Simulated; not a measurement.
## O_C-V_Si (Si site 1) axial in SiC (P6_3mc), charge 0

How does the lattice of SiC (P6_3mc) respond to O_C-V_Si (Si site 1) axial at charge 0, and which states lie at the filling edge? The model is a cell of 96 host atoms with 1 site emptied and 1 O put on a site of the host.

Calculated with an electronic-structure code; plane-wave PAW DFT, PBE; relaxation and single points of a defect supercell.

## 1. The starting structure

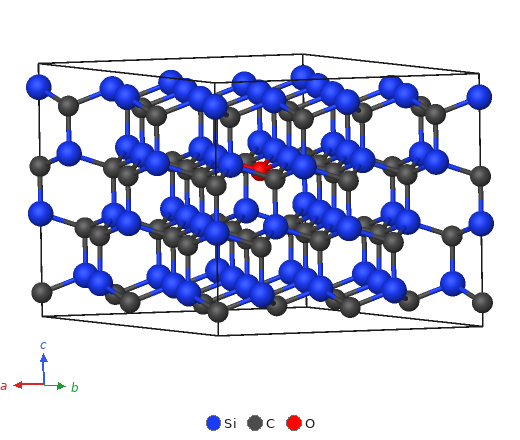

Start, viewed from a free direction; silicon blue, carbon dark grey, oxygen red. Some periodic images of atoms are drawn too.

The cell holds 95 atoms: 47 Si, 47 C and 1 O. Cell: a = 10.718 Å, b = 10.718 Å, c = 10.129 Å, α = 90.0°, β = 90.0°, γ = 120.0°. It derives from SiC (space group P6_3mc). Nearest the centre at fractional (0.500, 0.500, 0.594): O87 at 0.95 Å, C45 at 2.38 Å, C67 at 2.38 Å, C91 at 2.38 Å, Si79 at 2.39 Å, Si78 at 2.39 Å, Si9 at 2.39 Å, Si50 at 3.24 Å.

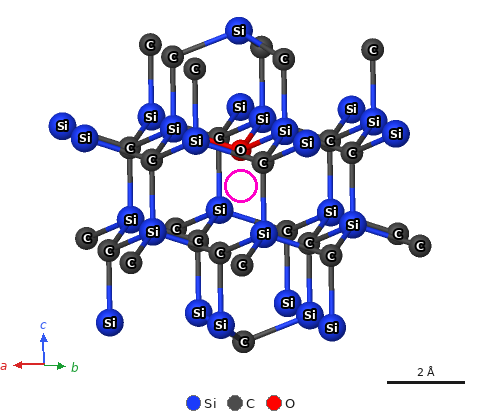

The atoms within 5 Å of the centre. A ring marks the centre wherever it is empty.

The host's dielectric constants go in as inputs: (7.02, 7.02, 7.32) for the electrons alone, (10.34, 10.34, 11.03) with the ions, from a response run on this crystal (DFPT, PBE) at that run's own cell.

The cell's shortest repeat is 10.1 Å.

Spin is on, and the cell's moment is fixed at 2 μB.

## 2. Relaxation, PBE

Random displacements of about 0.05 Å break the site symmetry at the start, so that the relaxation can reach a distorted minimum if there is one. Forces are taken at the zone centre alone. The moment is locked at 2 μB to get this spin state; other moments, where tried, are runs of their own.

q0_M2.relax_smeared/input.yaml

```yaml
crystal:
  lattice:
    - [9.28237719, 5.35918297, 0.0]
    - [-9.28237719, 5.35918297, 0.0]
    - [0.0, 0.0, 10.12929976]
  atoms:
    - { symbol: Si, position: [0.0, 0.0, 0.49984705] }
    - { symbol: Si, position: [0.16666667, 0.33333333, 0.49984705] }
    - { symbol: Si, position: [0.33333333, 0.16666667, 0.49984705] }
[... 3 atom lines left out ...]
    - { symbol: Si, position: [0.0, 0.16666667, 0.74990194] }
    - { symbol: Si, position: [0.16666667, 0.0, 0.74990194] }
    - { symbol: Si, position: [0.33333333, 0.33333333, 0.74990194] }
[... 7 atom lines left out ...]
    - { symbol: C, position: [0.16666667, 0.33333333, 0.68730009] }
    - { symbol: C, position: [0.33333333, 0.16666667, 0.68730009] }
    - { symbol: C, position: [0.0, 0.33333333, 0.43794092] }
    - { symbol: C, position: [0.16666667, 0.16666667, 0.43794092] }
    - { symbol: C, position: [0.33333333, 0.0, 0.43794092] }
[... 2 atom lines left out ...]
    - { symbol: C, position: [0.33333333, 0.33333333, 0.93794079] }
[... 2 atom lines left out ...]
    - { symbol: Si, position: [0.33333333, 0.66666667, 0.49984705] }
[... 2 atom lines left out ...]
    - { symbol: Si, position: [0.33333333, 0.5, 0.24990202] }
    - { symbol: Si, position: [0.0, 0.66666667, 0.74990194] }
    - { symbol: Si, position: [0.16666667, 0.5, 0.74990194] }
    - { symbol: Si, position: [0.33333333, 0.83333333, 0.74990194] }
[... 8 atom lines left out ...]
    - { symbol: C, position: [0.33333333, 0.66666667, 0.68730009] }
    - { symbol: C, position: [0.0, 0.83333333, 0.43794092] }
    - { symbol: C, position: [0.16666667, 0.66666667, 0.43794092] }
    - { symbol: C, position: [0.33333333, 0.5, 0.43794092] }
[... 4 atom lines left out ...]
    - { symbol: Si, position: [0.66666667, 0.33333333, 0.49984705] }
[... 1 atom line left out ...]
    - { symbol: Si, position: [0.5, 0.33333333, 0.24990202] }
[... 2 atom lines left out ...]
    - { symbol: Si, position: [0.5, 0.16666667, 0.74990194] }
    - { symbol: Si, position: [0.66666667, 0.0, 0.74990194] }
    - { symbol: Si, position: [0.83333333, 0.33333333, 0.74990194] }
[... 7 atom lines left out ...]
    - { symbol: C, position: [0.66666667, 0.33333333, 0.68730009] }
[... 1 atom line left out ...]
    - { symbol: C, position: [0.5, 0.33333333, 0.43794092] }
    - { symbol: C, position: [0.66666667, 0.16666667, 0.43794092] }
    - { symbol: C, position: [0.83333333, 0.0, 0.43794092] }
[... 3 atom lines left out ...]
    - { symbol: Si, position: [0.66666667, 0.83333333, 0.49984705] }
    - { symbol: Si, position: [0.83333333, 0.66666667, 0.49984705] }
[... 1 atom line left out ...]
    - { symbol: Si, position: [0.66666667, 0.66666667, 0.24990202] }
[... 1 atom line left out ...]
    - { symbol: Si, position: [0.5, 0.66666667, 0.74990194] }
    - { symbol: Si, position: [0.66666667, 0.5, 0.74990194] }
    - { symbol: Si, position: [0.83333333, 0.83333333, 0.74990194] }
    - { symbol: Si, position: [0.5, 0.5, 0.99984698] }
[... 2 atom lines left out ...]
    - { symbol: C, position: [0.5, 0.5, 0.18730022] }
[... 2 atom lines left out ...]
    - { symbol: O, position: [0.5, 0.5, 0.68730009] }
    - { symbol: C, position: [0.66666667, 0.83333333, 0.68730009] }
    - { symbol: C, position: [0.83333333, 0.66666667, 0.68730009] }
    - { symbol: C, position: [0.5, 0.83333333, 0.43794092] }
    - { symbol: C, position: [0.66666667, 0.66666667, 0.43794092] }
    - { symbol: C, position: [0.83333333, 0.5, 0.43794092] }
    - { symbol: C, position: [0.5, 0.66666667, 0.93794079] }
    - { symbol: C, position: [0.66666667, 0.5, 0.93794079] }
    - { symbol: C, position: [0.83333333, 0.83333333, 0.93794079] }
  host:
    repeats: [2, 2, 1]
    atoms:
      - { symbol: Si, position: [0.0, 0.0, 0.49984705] }
      - { symbol: Si, position: [0.33333333, 0.66666667, 0.49984705] }
      # ... 22 more atoms of the perfect host
basis:
  ecutwfc: 420
  xc_grid: 2
hamiltonian:
  xc: pbe
kpoints:
  mp_grid: { grid: [1, 1, 1] }
magnetization:
  spin_polarized: true
  initial_magnetization: 2
  spin_locking: { lock_magnetization: hard }
scf:
  occupations: { method: fermi_dirac, width: 0.01 }
  max_iter: 100
output:
  forces: true
  charged_corrections:
    epsilon: [7.02, 7.02, 7.32]
    static_epsilon: [10.34, 10.34, 11.03]
    defect_position: [0.5, 0.5, 0.593574]
relax:
  f_tol: 0.01
  max_steps: 80
  random_displacement: { amplitude: 0.05, seed: 1812 }
checkpoint:
  write: "../q0_M2.relax_smeared.run"
  compress: false
  write_wavefunctions: true
  write_every: 100000
```

Launch:

```sh
dft run input.yaml --threads 4 --pin off --max-ram 9420MiB --backend cpu --events-out ev --progress --plain --runs-dir out
```

Numbers of over 12 decimals in the logs are rounded to 6 here.

What it wrote:

```text
[... repeated set-up lines and file paths are left out, and long positions are rounded to six places ...]
Engine: dft, aarch64-unknown-linux-gnu
Pseudopotentials: kind: paw
Pseudopotential: Si, paw, valence charge 4, recommended cutoff 420 eV (normal), Si.paw
Pseudopotential: C, paw, valence charge 4, recommended cutoff 420 eV (normal), C.paw
Pseudopotential: O, paw, valence charge 6, recommended cutoff 420 eV (normal), O.paw
Functional definition: PBE
  parameter kappa = 0.804
  parameter beta = 0.066725
  exchange = pbe_x(kappa = kappa, mu = beta*pi^2/3)
  correlation = pbe_c(beta = beta)
Crystal: 95 atoms, lattice volume = 1007.783 Å³
Basis set: ecut = 420 eV, 19671 PW (Γ), exchange–correlation on 144×144×144 points (8 copies of the dense FFT grid, shifted against one another)
Bands: 287, of which v1, the nominal top of the filled ones, is band 191 counted from 1 (190 counted from 0)
Symmetry: 1 space group operations
k-points: 1
Non-local potential: Si, projectors of the file, l = 0: 2, l = 1: 2, l = 2: 2
Non-local potential: C, projectors of the file, l = 0: 2, l = 1: 2, l = 2: 1
Non-local potential: O, projectors of the file, l = 0: 2, l = 1: 2, l = 2: 1
PAW form: soft (Blöchl's): semilocal exchange-correlation on the pseudo side does not see the compensation charge
PAW one-centre angular grid: Si, 110 points (default); XC on 64 Gauss nodes
PAW one-centre angular grid: C, 110 points (default); XC on 64 Gauss nodes
PAW one-centre angular grid: O, 110 points (default); XC on 64 Gauss nodes
Initial density: superposition of atomic densities (chi_scale 0.1, normalization cell, long waves kept (reshape's long-wave potential 0.51 eV rms))
Starting moments: Σ|m| = 2 μB on 95 of 95 sites
Initial wavefunctions: pseudopotential atomic-orbital guess
Functional: x = pbe(κ = 0.804, μ = 0.219515), c = pbe(β = 0.066725)
SCF iter   1: F=—  HF=-42347.271151 eV  |F-HF|=—  |Δ(HF+E_count)|=         —  Δρ=8.18e-2 (↑7.72e-2 ↓8.18e-2)  dr2=3.57e2  dr2_m=6.02e-1  M=2.000 μB ∫|m|=2.011 μB  β_m=0.30  ethr=3.10e-3  ⟨swp⟩=7.0  Hψ=2626  notcnv=0  defer=98
preconditioner: auto → Resta (q_TF=auto, 2.321 Å⁻¹)  ε∞=4.3  [insulator: Δε(μ)=0.052 eV  Ē_g=12.615 eV  σ=0.010 eV  W_gap=0.86  n_scr=210 (ndim 8)  ℏωp=22.9 eV  f_vac=0.000  D(μ)=12.64/eV (n_scr^D=70)  ε∞_Penn≈4.3]
spin=Collinear: Resta preconditioning applied to the charge; magnetization (m = ρ↑ − ρ↓) channel mixes plain (no charge-response kernel on spin).
SCF iter   2: F=—  HF=-42279.858613 eV  |F-HF|=—  |Δ(HF+E_count)|=    6.74e1  Δρ=4.31e-2 (↑4.20e-2 ↓4.31e-2)  dr2=8.88e1  dr2_m=3.84e-1  M=2.000 μB ∫|m|=2.035 μB  β_m=0.42  ethr=3.10e-3  ⟨swp⟩=4.0  Hψ=1418  notcnv=0  defer=178
SCF iter   3: F=—  HF=-42257.555155 eV  |F-HF|=—  |Δ(HF+E_count)|=    2.23e1  Δρ=1.88e-2 (↑1.88e-2 ↓1.82e-2)  dr2=1.34e1  dr2_m=6.18e-2  M=2.000 μB ∫|m|=2.137 μB  β_m=0.42  ethr=3.10e-3  ⟨swp⟩=3.5  Hψ=1209  notcnv=0  defer=178
SCF iter   4: F=—  HF=-42255.191340 eV  |F-HF|=—  |Δ(HF+E_count)|=    2.36e0  Δρ=9.00e-3 (↑9.00e-3 ↓8.99e-3)  dr2=2.48e0  dr2_m=1.34e-2  M=2.000 μB ∫|m|=2.121 μB  β_m=0.67  ethr=3.10e-3  ⟨swp⟩=3.5  Hψ=918  notcnv=0  defer=178
SCF iter   5: F=—  HF=-42254.966327 eV  |F-HF|=—  |Δ(HF+E_count)|=   2.25e-1  Δρ=2.61e-3 (↑1.84e-3 ↓2.61e-3)  dr2=2.62e-1  dr2_m=4.56e-3  M=2.000 μB ∫|m|=2.169 μB  β_m=0.66  ethr=6.49e-4  ⟨swp⟩=3.5  Hψ=892  notcnv=0  defer=178
SCF iter   6: F=—  HF=-42254.953466 eV  |F-HF|=—  |Δ(HF+E_count)|=   1.29e-2  Δρ=1.40e-3 (↑7.95e-4 ↓1.40e-3)  dr2=5.12e-2  dr2_m=1.72e-3  M=2.000 μB ∫|m|=2.175 μB  β_m=0.70  ethr=6.85e-5  ⟨swp⟩=2.5  Hψ=836  notcnv=0  defer=178
SCF iter   7: F=—  HF=-42254.952054 eV  |F-HF|=—  |Δ(HF+E_count)|=   1.41e-3  Δρ=5.84e-4 (↑2.56e-4 ↓5.84e-4)  dr2=7.87e-3  dr2_m=4.94e-4  M=2.000 μB ∫|m|=2.179 μB  β_m=0.84  ethr=1.34e-5  ⟨swp⟩=4.0  Hψ=800  notcnv=0  defer=178
SCF iter   8: F=—  HF=-42254.952863 eV  |F-HF|=—  |Δ(HF+E_count)|=   8.09e-4  Δρ=1.63e-4 (↑8.99e-5 ↓1.63e-4)  dr2=7.80e-4  dr2_m=6.07e-5  M=2.000 μB ∫|m|=2.183 μB  β_m=0.87  ethr=2.06e-6  ⟨swp⟩=3.0  Hψ=794  notcnv=0  defer=178
SCF iter   9: F=—  HF=-42254.953890 eV  |F-HF|=—  |Δ(HF+E_count)|=   1.03e-3  Δρ=7.02e-5 (↑3.31e-5 ↓7.02e-5)  dr2=1.37e-4  dr2_m=1.00e-5  M=2.000 μB ∫|m|=2.185 μB  β_m=0.79  ethr=2.04e-7  ⟨swp⟩=2.0  Hψ=822  notcnv=0  defer=178
SCF iter  10: F=—  HF=-42254.953880 eV  |F-HF|=—  |Δ(HF+E_count)|=   1.02e-5  Δρ=1.79e-5 (↑1.74e-5 ↓1.79e-5)  dr2=1.45e-5  dr2_m=4.16e-7  M=2.000 μB ∫|m|=2.186 μB  β_m=0.78  ethr=3.59e-8  ⟨swp⟩=2.5  Hψ=779  notcnv=0  defer=178
SCF iter  11: F=—  HF=-42254.953880 eV  |F-HF|=—  |Δ(HF+E_count)|=   1.57e-7  Δρ=7.82e-6 (↑7.82e-6 ↓6.56e-6)  dr2=2.14e-6  dr2_m=6.37e-8  M=2.000 μB ∫|m|=2.186 μB  β_m=0.75  ethr=6.54e-10  ⟨swp⟩=4.5  Hψ=1639  notcnv=0
SCF iter  12: F=-42254.953880 eV  HF=-42254.953880 eV  |F-HF|=1.71e-9  |Δ(HF+E_count)|=   4.11e-8  Δρ=1.64e-6 (↑1.64e-6 ↓1.28e-6)  dr2=6.36e-8  dr2_m=6.16e-9  M=2.000 μB ∫|m|=2.186 μB  ethr=5.60e-10  ⟨swp⟩=3.5  Hψ=1347  notcnv=0
SCF 1 converged in 12 iterations: F = -42254.953880 eV  dr2 = 6.36e-8
  greatest PAW one-centre occupation: 0.865 electrons in one spin orbital (limit 2), on the O atom at site 86 (counted from 0), in its partial waves of l = 0
relax step   1: F+E_penalty+E_count = -42254.95388016 eV  Δ(F+E_penalty+E_count) = +0.000e0 eV  max|allowed force component| = 2.517e0 eV/Å  Δτ_max = 0.0000 Å  (12 SCF iters, dr2 threshold 2.50e-6 eV, accepted)
[... the SCF cycles and remarks between the steps are left out from here to the last step ...]
relax step   2: F+E_penalty+E_count = -42257.82007910 eV  Δ(F+E_penalty+E_count) = -2.866e0 eV  max|allowed force component| = 1.221e0 eV/Å  Δτ_max = 0.1969 Å  (6 SCF iters, dr2 threshold 1.00e-4 eV, accepted)
relax step   3: F+E_penalty+E_count = -42258.61808072 eV  Δ(F+E_penalty+E_count) = -7.980e-1 eV  max|allowed force component| = 1.253e0 eV/Å  Δτ_max = 0.2000 Å  (6 SCF iters, dr2 threshold 9.32e-5 eV, accepted)
relax step   4: F+E_penalty+E_count = -42258.75914054 eV  Δ(F+E_penalty+E_count) = -1.411e-1 eV  max|allowed force component| = 8.884e-2 eV/Å  Δτ_max = 0.1008 Å  (5 SCF iters, dr2 threshold 1.00e-4 eV, accepted)
relax step   5: F+E_penalty+E_count = -42258.76227202 eV  Δ(F+E_penalty+E_count) = -3.131e-3 eV  max|allowed force component| = 2.499e-2 eV/Å  Δτ_max = 0.0082 Å  (6 SCF iters, dr2 threshold 4.93e-7 eV, accepted)
SCF iter   1: F=—  HF=-42258.761446 eV  |F-HF|=—  |Δ(HF+E_count)|=         —  Δρ=5.11e-5 (↑5.11e-5 ↓5.05e-5)  dr2=1.09e-4  dr2_m=5.54e-7  M=2.000 μB ∫|m|=2.183 μB  β_m=0.30  ethr=5.34e-7  ⟨swp⟩=4.0  Hψ=1334  notcnv=0  defer=178
SCF iter   2: F=—  HF=-42258.761444 eV  |F-HF|=—  |Δ(HF+E_count)|=   1.65e-6  Δρ=3.60e-5 (↑3.60e-5 ↓3.55e-5)  dr2=5.27e-5  dr2_m=3.08e-7  M=2.000 μB ∫|m|=2.183 μB  β_m=0.63  ethr=2.87e-8  ⟨swp⟩=1.0  Hψ=662  notcnv=0  defer=178
SCF iter   3: F=—  HF=-42258.762410 eV  |F-HF|=—  |Δ(HF+E_count)|=   9.66e-4  Δρ=9.08e-6 (↑8.78e-6 ↓9.08e-6)  dr2=3.04e-6  dr2_m=1.55e-8  M=2.000 μB ∫|m|=2.183 μB  β_m=0.59  ethr=1.38e-8  ⟨swp⟩=2.0  Hψ=778  notcnv=0  defer=178
SCF iter   4: F=—  HF=-42258.762410 eV  |F-HF|=—  |Δ(HF+E_count)|=   4.93e-7  Δρ=3.04e-6 (↑2.81e-6 ↓3.04e-6)  dr2=2.89e-7  dr2_m=4.32e-9  M=2.000 μB ∫|m|=2.183 μB  β_m=0.73  ethr=7.97e-10  ⟨swp⟩=2.0  Hψ=778  notcnv=0  defer=178
SCF iter   5: F=-42258.762410 eV  HF=-42258.762410 eV  |F-HF|=2.27e-9  |Δ(HF+E_count)|=   2.18e-8  Δρ=6.71e-7 (↑6.71e-7 ↓6.64e-7)  dr2=1.94e-8  dr2_m=3.02e-10  M=2.000 μB ∫|m|=2.183 μB  ethr=2.62e-11  ⟨swp⟩=4.0  Hψ=1728  notcnv=0
SCF 6 converged in 5 iterations: F = -42258.762410 eV  dr2 = 1.94e-8
relax step   6: F+E_penalty+E_count = -42258.76240998 eV  Δ(F+E_penalty+E_count) = -1.380e-4 eV  max|allowed force component| = 1.255e-3 eV/Å  Δτ_max = 0.0018 Å  (5 SCF iters, accepted)
NSCF: frozen V_eff on 1 k-points
the band table was solved once a step of the walk had ended and its energy, with any forces and stress, was formed, with the checks that follow a solve (2783 applications of the Hamiltonian). They found nothing against the state; [...]
SCF converged after 5 iterations
Magnetization: 2.0000 μB (192.0000 up, 190.0000 down)
Absolute magnetization: 2.1869 μB (∫|ρ↑−ρ↓|, with the PAW one-centre terms)
Spin contamination: 0.0137 ħ² per cell (⟨S²⟩ above its minimum at these occupations)
Per-site moments (μB) at R_I (Å): [(0.00113129, 0.779625), (0.000686412, 0.754920), (0.000685248, 0.754926), [... 92 left out ...]
Free energy (F): -42258.762410 eV
Harris-Foulkes:  -42258.762410 eV  (|F-HF|=2.27e-9)
Internal energy: -42258.762410 eV  (E = F + TS)
E sigma→0 (E₀):  -42258.762410 eV
Fermi energy:    10.051767 (↑ 10.349309, ↓ 9.895848) eV
--- Per-component energies (eV) ---
  E_band       = 1211.059479
  E_kinetic    = 6513.352057
  E_local      = -5578.219493  (includes V_loc(G=0)·N_el)
  E_nonlocal   = 2475.123753
  E_hartree    = 1739.679639
  E_xc         = -5016.082913
  E_vxc        = -5213.058223  (∫ρ·V_xc dr)
  E_paw        = -28923.090724  (= ΣΔE_a)
  E_vpaw       = -465.502236  (= ΣTr[D̂ρ^β])
  E_aug_tail   = 0.003072  (compensation charges beyond the density's cutoff)
  E_ewald      = -13469.527802
  E_smearing   = -0.000000  (= −TS)
  E_closure    = -0.000000  (closes the sum)
  Σ components = -42258.762410   (vs F -42258.762410, Δ=0.00e0)
--- Forces (eV/Å), atoms counted from 1 ---
  atom   1  Si    -0.00007015    -0.00036430     0.00093121
  atom   2  Si     0.00018812    -0.00030722     0.00043762
  [... 6 atoms left out ...]
  atom   9  Si    -0.00007196     0.00027973     0.00107818
  [... 17 atoms left out ...]
  atom  27  Si     0.00028786     0.00032741     0.00081220
  [... 14 atoms left out ...]
  atom  42  C      0.00022909     0.00006846     0.00099787
  [... 2 atoms left out ...]
  atom  45  C     -0.00118734    -0.00075108    -0.00065606
  [... 4 atoms left out ...]
  atom  50  Si    -0.00067182    -0.00015674     0.00066749
  [... 16 atoms left out ...]
  atom  67  C      0.00084389    -0.00048990    -0.00043730
  [... 10 atoms left out ...]
  atom  78  Si    -0.00000250    -0.00092358     0.00035559
  atom  79  Si    -0.00006675    -0.00086164     0.00046198
  [... 7 atoms left out ...]
  atom  87  O     -0.00041538    -0.00048381    -0.00064976
  [... 3 atoms left out ...]
  atom  91  C      0.00007384     0.00095584    -0.00044835
  [... 4 atoms left out ...]
  max |Σ_I F_I| component: 1.14e-5 eV/Å
--- Band table (eV) ---
  k-point 0 ↑: bands = ["-11.5493", "-6.1525", "-5.0190", "-4.9738", [... 279 left out ...] "17.1408", "17.1408", "17.1884", "17.1885"]
  k-point 0 ↓: bands = ["-11.5493", "-6.1389", "-5.0132", "-4.9455", [... 279 left out ...] "17.1446", "17.1447", "17.1966", "17.1967"]
--- Relaxed structure (6 steps of the walk, 6 accepted, 0 SCFs on fresh bases) ---
  F+E_penalty+E_count = -42258.76240998 eV   max|allowed force component| = 1.255e-3 eV/Å
  atoms:
    - { symbol: Si, position: [-0.001347, -0.001559, 0.498344] }
    - { symbol: Si, position: [0.168938, 0.333484, 0.497862] }
    [... 6 atoms left out ...]
    - { symbol: Si, position: [0.330486, 0.330273, 0.752832] }
    [... 17 atoms left out ...]
    - { symbol: Si, position: [0.334992, 0.665597, 0.497860] }
    [... 14 atoms left out ...]
    - { symbol: C, position: [0.335010, 0.664021, 0.686259] }
    [... 2 atoms left out ...]
    - { symbol: C, position: [0.318972, 0.499541, 0.431080] }
    [... 4 atoms left out ...]
    - { symbol: Si, position: [0.665815, 0.334780, 0.497860] }
    [... 16 atoms left out ...]
    - { symbol: C, position: [0.499753, 0.318747, 0.431075] }
    [... 10 atoms left out ...]
    - { symbol: Si, position: [0.499758, 0.668812, 0.752836] }
    - { symbol: Si, position: [0.669026, 0.499544, 0.752836] }
    [... 7 atoms left out ...]
    - { symbol: O, position: [0.499759, 0.499542, 0.713681] }
    [... 3 atoms left out ...]
    - { symbol: C, position: [0.680543, 0.680330, 0.431074] }
    [... 4 atoms left out ...]
```

It took 77 s on 4 threads of Arm Neoverse V2, shared host; peak memory 1.9 GiB.

Step by step:

```
step  energy less that of the first step (eV)  largest force component (eV/Å)
   1                                   0.0000                          2.5168
   2                                  -2.8662                          1.2214
   3                                  -3.6642                          1.2533
   4                                  -3.8053                          0.0888
   5                                  -3.8084                          0.0250
   6                                  -3.8085                          0.0013
```

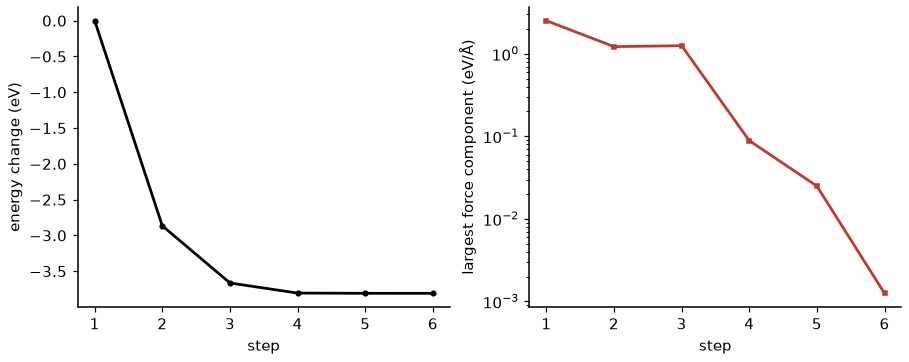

Energy and largest force along the relaxation.

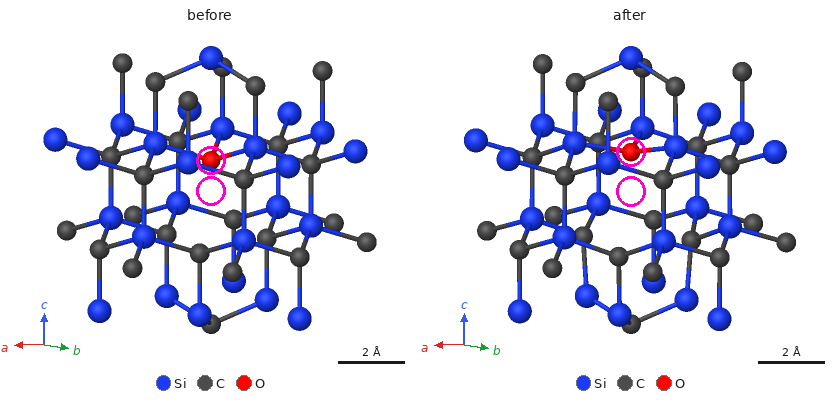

Before and after: the atoms that start within 5 Å of the centre. O87, which moves most, is ringed if it is among them. A ring with no atom in it marks the empty centre.

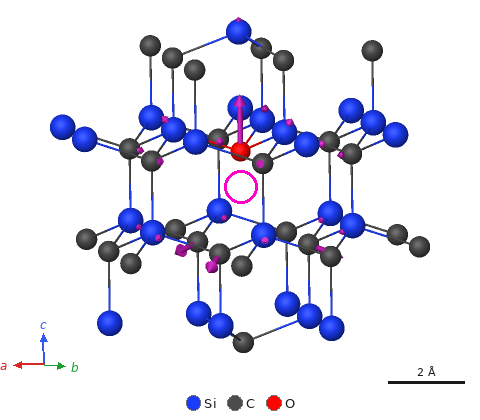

Displacements in the relaxation from the typed sites near the centre, exaggerated, the mean shift taken out; the longest in the cell stands for 0.27 Å. A ring marks the centre wherever it is empty.

The atoms that moved most (Å, from the sites as typed, ahead of the random displacement, the mean shift of all atoms taken out):

```
atom      dx      dy      dz  length
 O87   0.000   0.000   0.273   0.273
 C67   0.131  -0.076  -0.064   0.164
 C91   0.000   0.151  -0.064   0.164
 C45  -0.131  -0.076  -0.064   0.164
Si79   0.024   0.014   0.035   0.045
Si78  -0.024   0.014   0.035   0.045
 Si9   0.000  -0.028   0.035   0.045
 C42   0.038  -0.001  -0.005   0.039
```

The largest force component ends at 0.0013 eV/Å, within the tolerance of 0.01 eV/Å. The energy fell by 3.81 eV, counted from the randomly displaced start.

The atoms nearest to the centre after the run:

```
atom  distance (Å)
 O87         1.217
Si78         2.425
Si79         2.428
 Si9         2.431
 C91         2.540
 C45         2.543
 C67         2.545
 C88         3.193
 C89         3.195
 C42         3.195
 C65         3.199
 C17         3.199
 C18         3.201
Si73         3.216
Si74         3.218
Si27         3.218
```

(Part 1 of 2 ends here.)

[Logs are printed without paths, hosts, clocks, repeated set-up lines and the standing remarks that a program may print on its own settings, such as how far it seeks lower states.]

[Hosts, paths, dates, database ids (printed as entryN), source tags and the programs' standing remarks are cut or masked in the printed files.]

[A defect's name tells the site on which it was built; relaxed atoms can leave that site.]

[For some hosts the program warned that the k-mesh of the response run may be too coarse for force constants and the static dielectric constant; such warnings are not shown here.]
